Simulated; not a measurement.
Run report: CO₂, geometry relaxation

CO₂, computed with RKS PBE0-D4/def2-TZVP.

Figures and captions count atoms from 1; the log counts them from 0 in places.

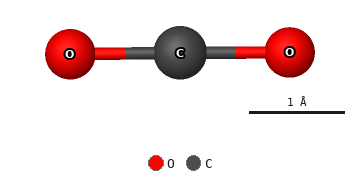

The structure as given in the input (ball-and-stick view, seen on its broad side).

## Input
```yaml
crystal:
  periodic: [false, false, false]
  atoms:
    - {symbol: O, position_ang: [1.175002, -0.100383, 2.143161]}
    - {symbol: C, position_ang: [0.098405, -0.005542, 1.736315]}
    - {symbol: O, position_ang: [-0.986179, 0.090037, 1.340334]}
basis:
  gaussian: {orbitals: def2-TZVP}
hamiltonian: {xc: pbe0, dispersion: d4}
relax: {f_tol: 0.005, max_steps: 200}
```

Machine: 4 threads of Arm Neoverse V1, 23 GiB of memory available, shared host.

Launched with:
```bash
dft run in.yaml --threads 4 --pin off --events-out ev --progress --plain --max-ram 9574MiB
```

## Log
```
Functional definition: PBE0
  name "PBE0"
  cite "Adamo & Barone, J. Chem. Phys. 110, 6158 (1999) doi:10.1063/1.478522"
  cite "Perdew, Burke & Ernzerhof, Phys. Rev. Lett. 77, 3865 (1996) doi:10.1103/PhysRevLett.77.3865"
  parent pbe
  parameter a = 0.25
  parameter kappa = 0.804
  parameter beta = 0.06672455060314922
  exchange = (1 - a)*pbe_x(kappa = kappa, mu = beta*pi^2/3) + a*exact_x
  correlation = pbe_c(beta = beta)
482 factors; their error is unknown
mean field evaluation 1: about -5125.1478 eV, gradient 4.7e1 eV
mean field evaluation 2: about -5121.0895 eV, gradient 6.9e1 eV
mean field evaluation 4: about -5128.4128 eV, gradient 7.5e-1 eV
mean field evaluation 8: about -5128.4150 eV, gradient 7.2e-3 eV
mean field evaluation 16: about -5128.4358 eV, gradient 3.4e-5 eV
mean field -5128.43577012 eV, -188.4665383732 hartree, gradient 3.4e-5 eV, S^2 0.000000; 0 other end points of the search recorded, 0 dependent functions left out
the calculation of the forces begins
reference -5128.43578504 eV, -188.4665389216 hartree; 11, 11 occupied and 82, 82 virtual orbitals, 482 factors
relax step   1: F+E_penalty+E_count = -5128.45752174 eV  Δ(F+E_penalty+E_count) = +0.000e0 eV  max|allowed force component| = 3.730e-1 eV/Å  Δτ_max = 0.0000 Å  (25 SCF iters, accepted)
these checks for a lower state are left out or cut short: starts, cluster_reference, orbital_swaps, neighbouring_geometries, increment
482 factors; their error is unknown
mean field -5128.43620752 eV, -188.4665544473 hartree, gradient 2.2e-5 eV, S^2 0.000000; 0 other end points of the search recorded, 0 dependent functions left out
the calculation of the forces begins
reference -5128.43622244 eV, -188.4665549957 hartree; 11, 11 occupied and 82, 82 virtual orbitals, 482 factors
relax step   2: F+E_penalty+E_count = -5128.45795888 eV  Δ(F+E_penalty+E_count) = -4.371e-4 eV  max|allowed force component| = 8.233e-2 eV/Å  Δτ_max = 0.0013 Å  (30 SCF iters, accepted)
these checks for a lower state are left out or cut short: starts, cluster_reference, orbital_swaps, neighbouring_geometries, increment
482 factors; their error is unknown
mean field evaluation 32: about -5128.4364 eV, gradient 2.2e-5 eV
mean field -5128.43643152 eV, -188.4665626794 hartree, gradient 2.2e-5 eV, S^2 0.000000; 0 other end points of the search recorded, 0 dependent functions left out
the calculation of the forces begins
reference -5128.43644645 eV, -188.4665632278 hartree; 11, 11 occupied and 82, 82 virtual orbitals, 482 factors
relax step   3: F+E_penalty+E_count = -5128.45818289 eV  Δ(F+E_penalty+E_count) = -2.240e-4 eV  max|allowed force component| = 7.261e-4 eV/Å  Δτ_max = 0.0035 Å  (30 SCF iters, accepted)
```

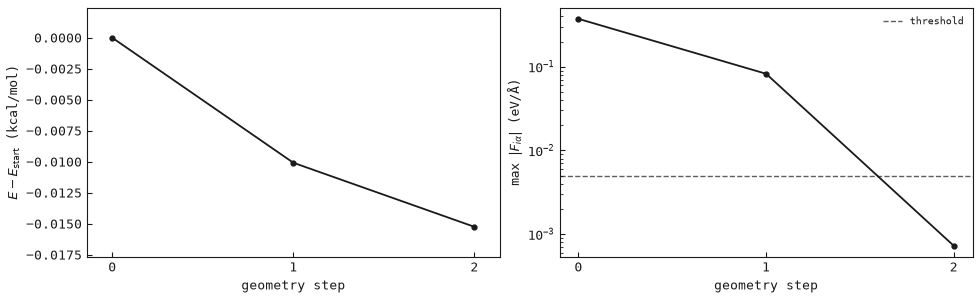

Progress of the relaxation, step by step (the first geometry is step 0 here and step 1 in the log). The energy falls by 0.02 kcal/mol in 2 geometry steps. Largest force component: 0.37 eV/Å at the start, 0.00073 eV/Å at the end. The largest move after the best rigid fit is that of C2, 0.004 Å. Largest moves by element: C 0.004 Å, O 0.002 Å. (Atoms are counted from 1 in the order of the input.)

```
482 factors; their error is unknown
mean field -5128.43643152 eV, -188.4665626794 hartree, gradient 1.3e-5 eV, S^2 0.000000; 1 other end points of the search recorded, 0 dependent functions left out
the calculation of the forces begins
reference -5128.43644645 eV, -188.4665632278 hartree; 11, 11 occupied and 82, 82 virtual orbitals, 482 factors
Total energy: -5128.45819781 eV, -188.4673625758 hartree
Atom 0 at     1.176438    -0.100515     2.141394 Å, force     0.000727    -0.000064     0.000196 eV/Å
Atom 1 at     0.095745    -0.005296     1.739931 Å, force    -0.000100     0.000009     0.000111 eV/Å
Atom 2 at    -0.984955     0.089923     1.338485 Å, force    -0.000627     0.000055    -0.000307 eV/Å
Dipole moment:     0.000002    -0.000000    -0.000004 e Å
```

## Trajectory as extended XYZ (Å, eV, eV/Å), 3 frames, from step=1 to step=3
```
3
Properties=species:S:1:pos:R:3:forces:R:3 step=1 energy=-5128.45752
O     1.1750   -0.1004    2.1432    0.1990  -0.0177   0.0225
C     0.0984   -0.0055    1.7363   -0.3730   0.0331  -0.0337
O    -0.9862    0.0900    1.3403    0.1741  -0.0155   0.0112
3
Properties=species:S:1:pos:R:3:forces:R:3 step=2 energy=-5128.45796
O     1.1757   -0.1004    2.1430    0.0412  -0.0037  -0.0277
C     0.0972   -0.0054    1.7367   -0.0823   0.0075   0.0556
O    -0.9857    0.0900    1.3401    0.0411  -0.0037  -0.0279
3
Properties=species:S:1:pos:R:3:forces:R:3 step=3 energy=-5128.45818
O     1.1764   -0.1005    2.1414    0.0007  -0.0001   0.0002
C     0.0957   -0.0053    1.7399   -0.0001   0.0000   0.0001
O    -0.9850    0.0899    1.3385   -0.0006   0.0001  -0.0003
```

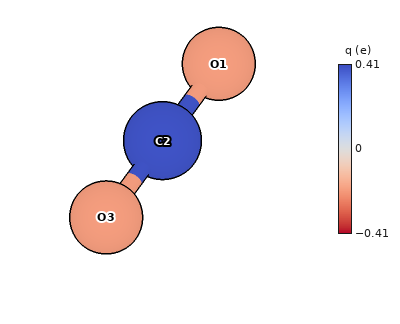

Mulliken charges, as the colour of each atom (ball-and-stick view, seen at an oblique angle; atoms are numbered from 1 in the order of the input; Mulliken charges depend strongly on the basis). By element: O −0.20 and C +0.39 e.

## Key numbers

```tsv
quantity	value
outcome	converged
total energy	−5128.4582 eV
mean-field energy	−5128.4364 eV
dispersion energy	−0.0218 eV
SCF solution under orbital rotations	stable
largest force (length of the vector) at the end	0.001 eV/Å
dipole moment	0.00 D
wall time	1.9 s (CPU time 5.8 s)
peak memory	0.44 GiB
```
